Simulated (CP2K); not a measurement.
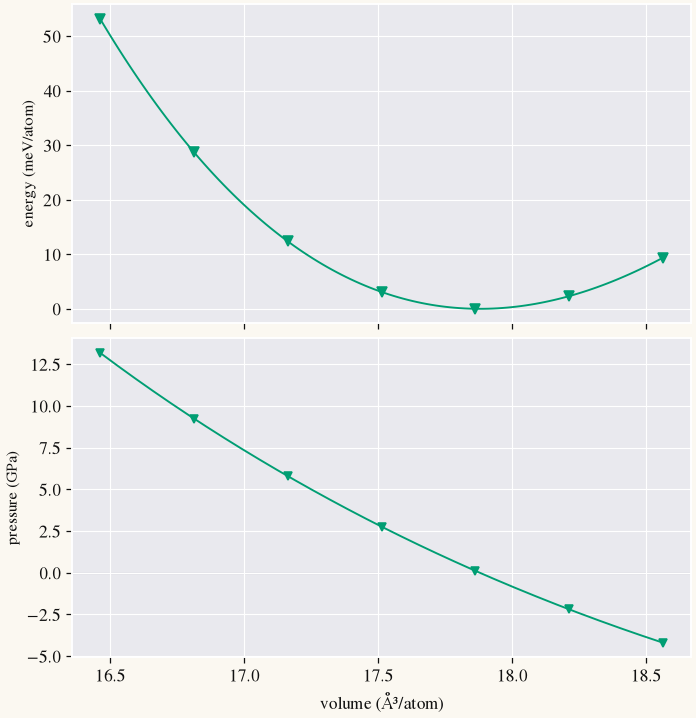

The figure shows the energy and pressure against volume for InPd, space group Pm-3m (No. 221).

Starting cell:
```xyz
2
Lattice="3.2719 0.0000 0.0000 0.0000 3.2719 0.0000 0.0000 0.0000 3.2719" Properties=species:S:1:pos:R:3 pbc="T T T"
In    0.0000    0.0000    0.0000
Pd    1.6359    1.6359    1.6359
```

Computed with CP2K 2026.2: DFT in Gaussian orbitals with a plane-wave density, no spin polarisation; energies at scaled volumes of the given cell, shape and fractions fixed, counted from the fit's minimum, third-order Birch-Murnaghan fit. Level: r2SCAN.

- k mesh: 8×8×8
- occupations: Fermi–Dirac
- smearing width: 0.1 eV
- potentials: GTH SCAN with UZH TZVP basis
- density cutoff: 9184 eV
- program settings: ngrids 5, basis sets In TZVP-MOLOPT-SCAN-GTH-q13, basis sets Pd TZVP-MOLOPT-SCAN-GTH-q18, cutoff ry 675 Ry, rel cutoff ry 60 Ry

Question: Give the fitted equation-of-state parameters.

Answer: A third-order Birch–Murnaghan fit gives V0 = 17.88 Å³/atom, B0 = 125 GPa and B′ = 5.9.

Question: Read off the course of the pressure.

Answer: It falls from 13.18 GPa at volume 16.46 Å³/atom to −4.20 GPa at 18.56 Å³/atom, and changes sign near 17.88 Å³/atom.

The computed values:

```tsv
volume (Å³/atom)	energy (meV/atom)	pressure (GPa)
16.46	53.15	13.18
16.81	28.71	9.24
17.16	12.36	5.79
17.51	3.08	2.76
17.86	0.00	0.11
18.21	2.34	-2.20
18.56	9.39	-4.20
```

The r2SCAN equation of state behind this (2 atoms in its input) took 16 min (wall time) on one thread of Intel Xeon 6975P-C (Granite Rapids). The host was shared with other jobs, which can slow a run.
